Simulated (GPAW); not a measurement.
K2S (Fm-3m): refractive index against wavelength

The refractive index of K2S (Fm-3m) below the direct gap (2.60 eV on the mesh) is read from one computed spectrum, n = √(Re ε).

Cell: a, b, c = 5.226, 5.226, 5.226 Å (primitive vectors), 3 atoms.

Method: GPAW 26.7.0, PBE, RPA, k-mesh 7×7×7, local fields up to 50 eV, Lorentzian half width 0.15 eV.

Launch of the response step: `OMP_NUM_THREADS=1 python df.py`. The run took 3.1 min, its band step included, on 1 thread of Arm Neoverse V1 (shared host).

| wavelength (nm) | photon energy E (eV) | n |
| --- | --- | --- |
| 3000 | 0.413 | 1.6859 |
| 2000 | 0.620 | 1.6897 |
| 1550 | 0.800 | 1.6945 |
| 1310 | 0.946 | 1.6994 |
| 1064 | 1.165 | 1.7086 |
| 850 | 1.459 | ? |
| 700 | 1.771 | 1.7505 |

In the single-oscillator model n² − 1 = E₀E_d/(E₀² − E²), so 1/(n² − 1) = E₀/E_d − E²/(E₀E_d) is linear in E².

Working, on the rows shown:

| x = E² (eV²) | y = 1/(n² − 1) |
| --- | --- |
| 0.170801 | 0.542812 |
| 0.384302 | 0.539059 |
| 0.639837 | 0.534379 |
| 0.895757 | 0.529672 |
| 1.35784 | 0.52102 |
| 3.13716 | 0.484437 |

Means: x̄ = 1.0976, ȳ = 0.52523. Σ(x − x̄)(y − ȳ) = -0.1155, Σ(x − x̄)² = 5.846. Slope = -0.1155 / 5.846 = -0.01977; intercept = ȳ − slope · x̄ = 0.54692. Turned back into n, the line misses the rows shown by at most 0.001.

Problem. What does the fit predict for the withheld row, and how well does it do?

Solution. At x = 2.1276 the line gives y = 0.50487, that is 1.7265. The run gave 1.7254, so the interpolation is off by 0.0011, 1.7 % of the range in the table.

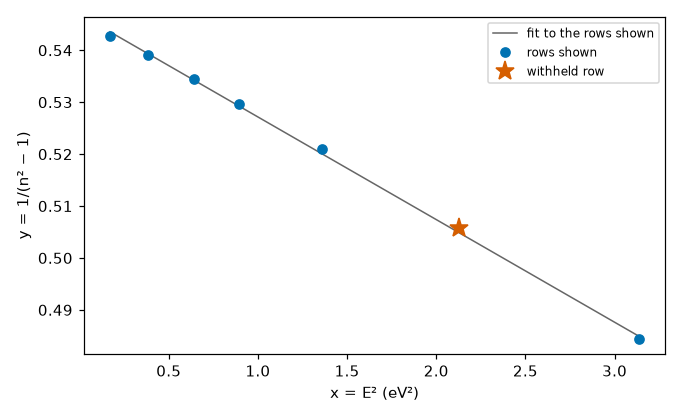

Refitted with all rows, the slope is -0.01964 and the intercept 0.54691. These give E₀ = √(intercept/−slope) = 5.28 eV and E_d = E₀/intercept = 9.6 eV; E₀ is 2.0 times the direct gap. The electronic limit at long wavelengths, without lattice vibrations, is n = √(1 + 1/intercept) = 1.682. Excitons are left out; PBE gaps are as a rule too small. The values come from a sum over the points of one k-mesh and carry its error, which grows as the direct gap shrinks.
